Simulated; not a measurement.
# EuNbO3: parallel and opposed starts, part 2 of 2

A self-consistent run ends on one state, which hangs on the start. Several orders of EuNbO3 are therefore started and their energies compared.

Plane-wave spin-polarised DFT; first run at PBEsol with U = 6 eV on Eu f; each input names its own settings.

So far. Step 2 (Start 1: ferro +): The run ends ferromagnetic, with moments up to 6.87 μB. Step 3 (Start 2: antiferro q=(1/2,1/2,1/2) +−): The run ends antiferromagnetic, with moments up to 6.87 μB, 0.481 meV an atom above the first run in free energy.

The database entry behind the starting cell lists a temperature of 500 K, so it need not match the best structure at ambient conditions.

## Step 4: Run 3 (antiferro q=(0,1/2,1/2) +−)

Level of this step: PBEsol with U = 6 eV on Eu f; plane-wave spin-polarised DFT, collinear, default PAW files, self-consistent single point.

A self-consistent run from these starting moments shows which magnetic state they lead to.

The cell is doubled to 10 atoms to hold this order.

This run holds the same structure in another cell (a 8.055 → 4.028 Å, b 5.696 → 8.055 Å, α 60.0 → 45.0°, β 45.0 → 90.0°, γ 45.0 → 90.0°).

input.yaml reads:

```yaml
crystal:
  lattice:
    - [4.02753, 0.0, 0.0]
    - [0.0, 8.05506, 0.0]
    - [0.0, 4.02753, 4.02753]
  atoms:
    - { symbol: Eu, position: [0.5, 0.0, 0.5], spin: 7.0 }
    - { symbol: Eu, position: [0.5, 0.5, 0.5], spin: -7.0 }
    - { symbol: Nb, position: [0.0, 0.0, 0.0] }
    - { symbol: Nb, position: [0.0, 0.5, 0.0] }
    - { symbol: O, position: [0.5, 0.0, 0.0] }
    - { symbol: O, position: [0.5, 0.5, 0.0] }
    - { symbol: O, position: [0.0, 0.25, 0.0] }
    - { symbol: O, position: [0.0, 0.75, 0.0] }
    - { symbol: O, position: [0.0, 0.75, 0.5] }
    - { symbol: O, position: [0.0, 0.25, 0.5] }
magnetization:
  spin_polarized: true
kpoints:
  mp_grid: { grid: [8, 4, 8] }
hamiltonian:
  xc: pbesol
  hubbard:
    sites: [{ species: Eu, l: f, u_eff: 6.0 }]
    projectors: ortho-atomic
scf:
  occupations: { method: fermi_dirac, width: 0.05 }
  lower_state_search: "off"
checkpoint:
  write: ground.run
  compress: false
  write_wavefunctions: false
  write_every: 100000
```

Started as:

```sh
> dft run input.yaml --threads 4 --pin off --max-ram 8192MiB --backend cpu --events-out ev --progress --plain --runs-dir out
```

Numbers of over 12 decimals in the logs are rounded to 6 here.

The log of the run:

```text
[...]
Crystal: 10 atoms, lattice volume = 130.661 Å³
Basis set: ecut = 420 eV, 2569 PW (Γ)
Bands: 66, of which v1, the nominal top of the filled ones, is band 48 counted from 1 (47 counted from 0)
Symmetry: 16 space group operations
[...]
k-points: 45 of 256
[...]
Starting moments: Σ|m| = 14 μB on 2 of 10 sites
[...]
Free energy (F): -29697.710417 eV
[...]
Internal energy: -29697.681902 eV  (E = F + TS)
E sigma→0 (E₀):  -29697.696159 eV
Entropy (-TS):   -0.028515 eV (-2.852 meV/atom)
Fermi energy:    15.020127 eV
[...]
Occupation matrices written to <dir>
[key lines of the parts left out:]
SCF converged after 15 iterations
Magnetization: 0.0000 μB (48.0000 up, 48.0000 down)
```

Elapsed: 9.7 s, on 4 threads of Arm Neoverse V2, shared host; peak memory 1.1 GiB; 37 s of CPU time.

Site moment by atom:

| atom | site moment (μB) |
| --- | --- |
| Eu1 | 6.87 |
| Eu2 | -6.87 |
| Nb3 | 0.00 |
| Nb4 | 0.00 |
| O5 | 0.00 |
| O6 | 0.00 |
| O7 | 0.00 |
| O8 | 0.00 |
| O9 | 0.00 |
| O10 | 0.00 |

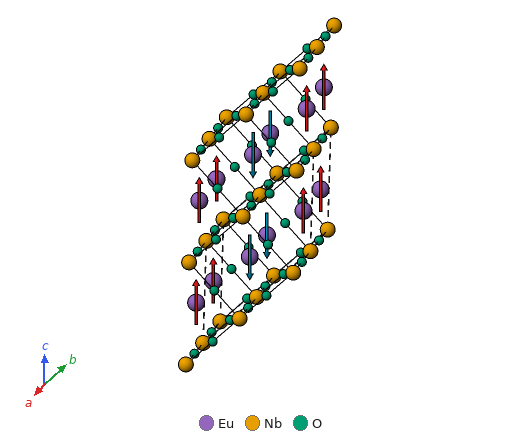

Site moment as arrows, the longest 6.87 μB. Up and down stand for the sign. Arrows give size and sign along the axis of quantisation, drawn up and down the page. The two directions have two colours. 2×1×2 cells are drawn. Some periodic images of atoms are drawn too.

The run ends antiferromagnetic, with moments up to 6.87 μB, 0.380 meV an atom above the first run in free energy.

## Step 5: Run 4 (antiferro q=(0,0,1/2) +−)

A self-consistent run from these starting moments shows which magnetic state they lead to.

The cell is doubled to 10 atoms to hold this order.

This run holds the same structure in another cell (b 8.055 → 4.028 Å, c 5.696 → 8.055 Å, α 45.0 → 90.0°).

input.yaml, the sections that differ from step 4:

```yaml
crystal:
  lattice:
    - [4.02753, 0.0, 0.0]
    - [0.0, 4.02753, 0.0]
    - [0.0, 0.0, 8.05506]
  atoms:
    - { symbol: Eu, position: [0.5, 0.5, 0.25], spin: 7.0 }
    - { symbol: Eu, position: [0.5, 0.5, 0.75], spin: -7.0 }
    - { symbol: Nb, position: [0.0, 0.0, 0.0] }
    - { symbol: Nb, position: [0.0, 0.0, 0.5] }
    - { symbol: O, position: [0.5, 0.0, 0.0] }
    - { symbol: O, position: [0.5, 0.0, 0.5] }
    - { symbol: O, position: [0.0, 0.5, 0.0] }
    - { symbol: O, position: [0.0, 0.5, 0.5] }
    - { symbol: O, position: [0.0, 0.0, 0.25] }
    - { symbol: O, position: [0.0, 0.0, 0.75] }
kpoints:
  mp_grid: { grid: [8, 8, 4] }
# magnetization, hamiltonian, scf, checkpoint: as in step 4
```

The log of the run:

```text
[...]
Crystal: 10 atoms, lattice volume = 130.661 Å³
Basis set: ecut = 420 eV, 2587 PW (Γ)
Bands: 66, of which v1, the nominal top of the filled ones, is band 48 counted from 1 (47 counted from 0)
Symmetry: 16 space group operations
[...]
k-points: 45 of 256
[...]
Starting moments: Σ|m| = 14 μB on 2 of 10 sites
[...]
k-point 1 ↑: bands = [... 44 lower, 12.4828, 12.5359, 12.5359, 13.6426, 13.9848, 14.0347, 14.0347, 15.9126, ... 14 higher]
  k-point 2 ↑: bands = [... 44 lower, 12.4645, 12.5249, 12.5249, 13.7255, 13.8930, 14.9392, 14.9392, 15.0258, ... 14 higher]
  k-point 44 ↓: bands = [... 44 lower, 12.5030, 12.5030, 12.5065, 16.7550, 16.7550, 16.7953, 16.7953, 17.3295, ... 14 higher]
Occupation matrices written to <dir>
[key lines of the parts left out:]
SCF converged after 14 iterations
Magnetization: 0.0000 μB (48.0000 up, 48.0000 down)
Free energy (F): -29697.711696 eV
Fermi energy:    15.020704 eV
```

It took 10 s on 4 threads; peak memory 1 GiB; 40 s of CPU time.

The run ends antiferromagnetic, with moments up to 6.87 μB, 0.252 meV an atom above the first run in free energy.

## Step 6: The states side by side

Lowest of the starts tried; no proof of the ground state. Ranking, by row:

| typed order | final state | order kept | energy over the lowest (meV an atom) | energy (meV a magnetic atom) | largest moment (μB) | net moment (μB a cell) | atoms |
| --- | --- | --- | --- | --- | --- | --- | --- |
| ferro + | ferromagnetic | yes | 0 | 0 | 6.872 | 7.012 | 5 |
| antiferro q=(0,0,1/2) +- | antiferromagnetic | yes | 0.252 | 1.259 | 6.87 | 0 | 10 |
| antiferro q=(0,1/2,1/2) +- | antiferromagnetic | yes | 0.38 | 1.899 | 6.87 | 0 | 10 |
| antiferro q=(1/2,1/2,1/2) +- | antiferromagnetic | yes | 0.481 | 2.403 | 6.869 | 0 | 10 |

## Step 7: Check by the couplings

Couplings from a run on the lowest state (constrained moments), the nearest shells, then any above a tenth of the largest J:

| pair | distance (Å) | mean J (meV) | range within the shell (meV) |
| --- | --- | --- | --- |
| Eu–Eu | 4.03 | 0.184 | 0 |
| Eu–Eu | 5.70 | 0.0471 | 0 |
| Eu–Eu | 6.98 | 0.0187 | 0 |
| Eu–Eu | 8.06 | -0.0187 | 0 |
| Eu–Eu | 9.01 | 0.00619 | 0 |

With E = −Σ J e·e over ordered pairs, summed pair by pair out to 9.87 Å, the orders cost (meV a magnetic atom):

| typed order | self-consistent | from the couplings |
| --- | --- | --- |
| ferro + | 0.0 | 0.0 |
| antiferro q=(0,0,1/2) +- | 1.3 | 1.8 |
| antiferro q=(0,1/2,1/2) +- | 1.9 | 2.3 |
| antiferro q=(1/2,1/2,1/2) +- | 2.4 | 2.8 |

## Step 8: What came out

```
lowest state found                : ferromagnetic (typed ferro +)
largest site moment in that state : 6.87 μB
net moment a cell in that state   : 7.01 μB
next state                        : antiferromagnetic, 1.26 meV a magnetic atom higher
```

**Reading.** Of the runs that finished, the ferromagnetic state from the start «ferro +» lies lowest, with moments up to 6.87 μB, 1.3 meV a magnetic atom below the next, an antiferromagnetic state. The two lowest states lie so close that the mesh, the functional or spin–orbit coupling could swap them. The moments on Eu change by no more than 1 % between the orders, so they keep their size. The couplings rank the orders as the self-consistent runs do; the largest miss is 0.530 meV, on an order at 1.26 meV.

To bear in mind: Only free energies at a smearing of 0.05 eV are compared; with states at the Fermi level the differences shift at zero width. Only 4 distinct end states were reached, which is no proof of the ground state: further patterns and wavevectors are not in the ranking. The cell is a database entry; whether it is the phase that this substance takes at low temperature was not checked, so the results belong to this structure alone. The program's own search for lower states was off in the run that this rests on. The 4f shell is half filled, so it carries no orbital moment to first order.

[Logs and program files are shortened in this print: banners, set-up blocks, solver, clock and traceback lines can be left out without a mark of their own.]

[Logs are printed without paths, hosts, clocks, repeated set-up lines and the standing remarks that a program may print on its own settings, such as how far it seeks lower states.]

[Hosts, paths, dates, database ids (printed as entryN), source tags and the programs' standing remarks are cut or masked in the printed files.]

[Where a cell is said to come from a database of computed structures, the database is the Materials Project.]
